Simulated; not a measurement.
Run report: C2H5LiN (charge +1), single-point calculation

The run: single-point calculation of C2H5LiN, charge +1. Method and program: RKS PBE0-D4/def2-TZVPP.

The geometry comes from this level: PBE0-D4/def2-TZVP.

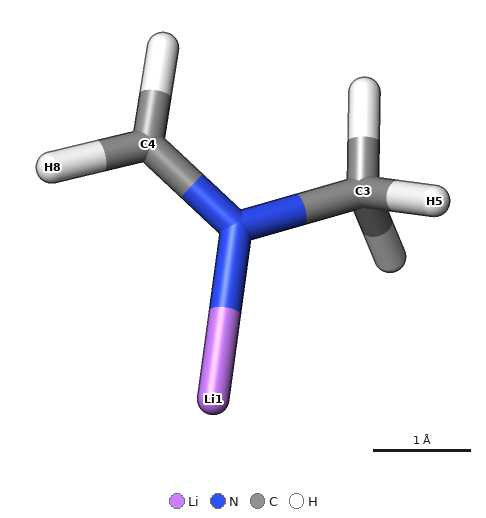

Fig. 1: The structure (stick view, seen at a tilt; atoms are numbered from 1 in the order of the input). Sticks mark near contacts. Bond lengths as drawn: C–H 1.09 Å, C–N 1.27 to 1.46 Å and Li–N 1.93 Å.

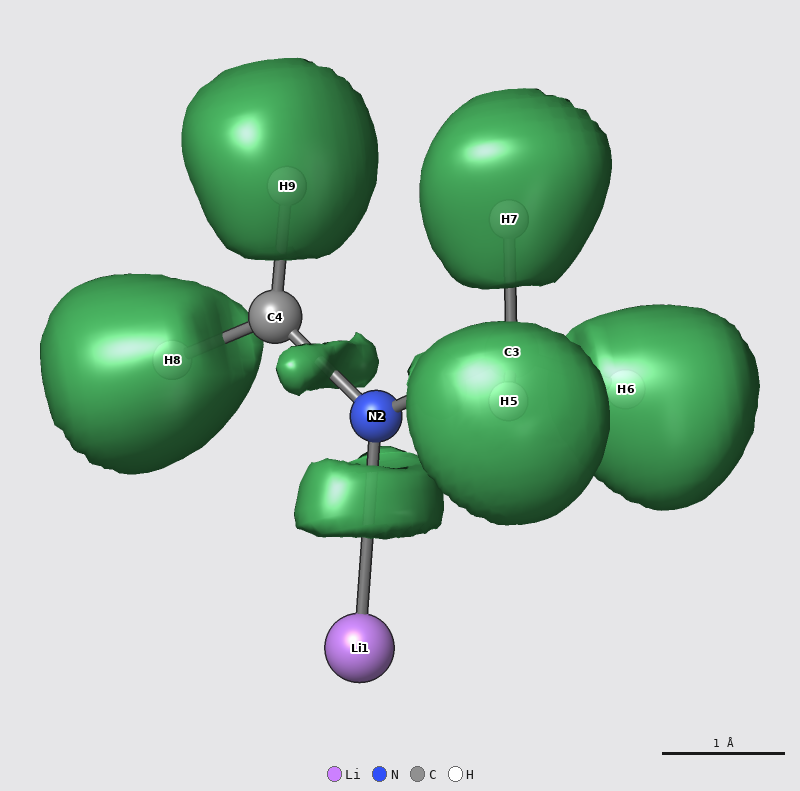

Fig. 2: Isosurface of the ELF at 0.85 (green), seen at a tilt. Only the valence region is drawn (cores and ρ < 0.01 e/Å³ removed). Along the contacts the grid gives the following. C–N (1.27 Å): the ELF peaks at about 0.90 between the atoms (a double or triple bond). Li–N (1.93 Å): the ELF peaks at about 0.95 in the valence shell of N, 0.8 Å from its nucleus, and is about 0.90 at the midpoint.

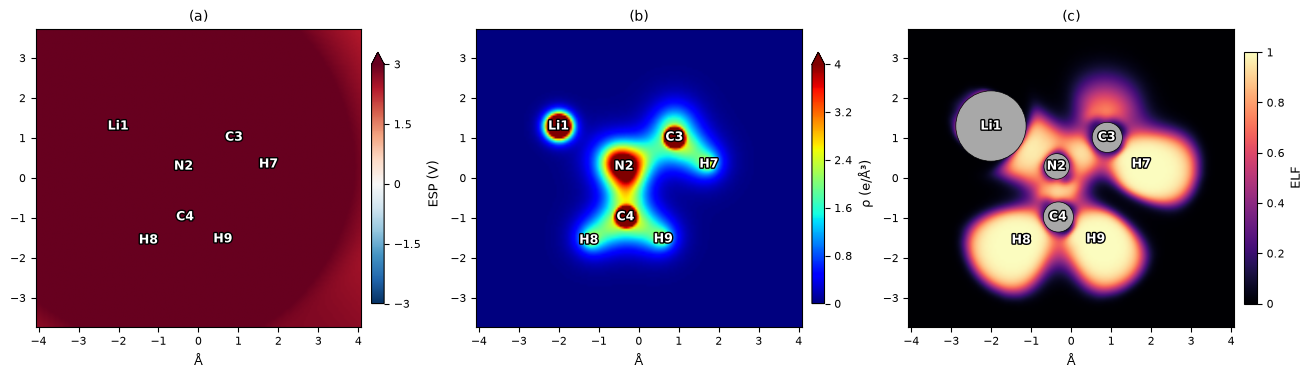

Fig. 3: (a) molecular electrostatic potential; (b) electron density; (c) electron localisation function on the plane of atoms H8, C4 and H9. Grey discs, where drawn, cover atomic cores. The section cuts through Li, N, C and H sites. C–N (1.27 Å): ρ is about 2.9 e/Å³ halfway; the ELF peaks at about 0.90 between the atoms; a double or triple bond. C–H (1.09 Å): ρ at the midpoint is about 2.1 e/Å³; the ELF climbs to about 1 towards the hydrogen, as it does in any bond to H; a covalent bond by its length. C–N (1.46 Å): ρ is about 1.9 e/Å³ halfway; the ELF peaks at about 0.95 between the atoms (localised, shared-pair bonding). The potential has no marked negative region in this plane.

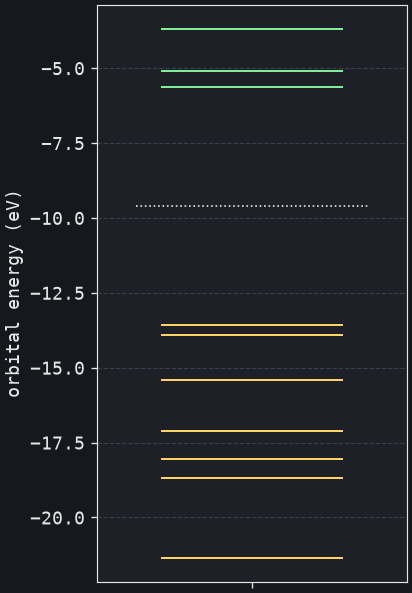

Fig. 4: Orbital energies near the frontier; the dotted line parts filled from empty levels, and levels within 0.02 eV of each other stand side by side. Highest filled −13.57 eV, lowest empty −5.61 eV, 7.96 eV apart.

The input that produced these results follows, with the program's output.

Input:
```yaml
crystal:
  periodic: [false, false, false]
  atoms:
    - {symbol: Li, position_ang: [-0.641473, -0.401311, -2.118004]}
    - {symbol: N, position_ang: [-0.159313, 0.025843, -0.298762]}
    - {symbol: C, position_ang: [0.743027, 1.145866, -0.060373]}
    - {symbol: C, position_ang: [-0.586129, -0.616621, 0.705475]}
    - {symbol: H, position_ang: [1.689738, 0.965034, -0.574810]}
    - {symbol: H, position_ang: [0.306090, 2.058389, -0.472620]}
    - {symbol: H, position_ang: [0.940674, 1.296548, 1.003204]}
    - {symbol: H, position_ang: [-1.261247, -1.459877, 0.572345]}
    - {symbol: H, position_ang: [-0.300789, -0.357318, 1.726854]}
basis:
  gaussian: {orbitals: def2-TZVPP}
total_charge: 1
hamiltonian: {xc: pbe0, dispersion: d4}
output: {orbitals: {seedname: orbitals}}
```

Run as:
```bash
dft run in.yaml --threads 2 --pin off --events-out ev --progress --plain --max-ram 4352MiB
```

Log:
```
Functional definition: PBE0
  name "PBE0"
  cite "Adamo & Barone, J. Chem. Phys. 110, 6158 (1999) doi:10.1063/1.478522"
  cite "Perdew, Burke & Ernzerhof, Phys. Rev. Lett. 77, 3865 (1996) doi:10.1103/PhysRevLett.77.3865"
  parent pbe
  parameter a = 0.25
  parameter kappa = 0.804
  parameter beta = 0.06672455060314922
  exchange = (1 - a)*pbe_x(kappa = kappa, mu = beta*pi^2/3) + a*exact_x
  correlation = pbe_c(beta = beta)
955 factors; their error is unknown
mean field evaluation 1: about -3826.4632 eV, gradient 8.2e1 eV
mean field evaluation 2: about -3805.9254 eV, gradient 1.2e2 eV
mean field evaluation 4: about -3840.8550 eV, gradient 1.1e1 eV
mean field evaluation 8: about -3841.0872 eV, gradient 1.6e-1 eV
mean field evaluation 16: about -3841.0833 eV, gradient 2.1e-5 eV
mean field -3841.08328559 eV, -141.1572071658 hartree, gradient 2.1e-5 eV, S^2 0.000000; 0 other end points of the search recorded, 0 dependent functions left out
reference -3841.08331848 eV, -141.1572083742 hartree; 13, 13 occupied and 169, 169 virtual orbitals, 955 factors
Total energy: -3841.17413956 eV, -141.1605459874 hartree
```

Summary:

- outcome: converged
- total energy: −3841.1741 eV
- mean-field energy: −3841.0833 eV
- dispersion energy: −0.0908 eV
- SCF solution under orbital rotations: stable
- HOMO: −13.57 eV
- LUMO: −5.61 eV
- hardware: 2 threads of Arm Neoverse V1, 23 GiB of memory available, shared host
- wall time: 2.5 s (CPU time 4.7 s)
- peak memory: 0.32 GiB
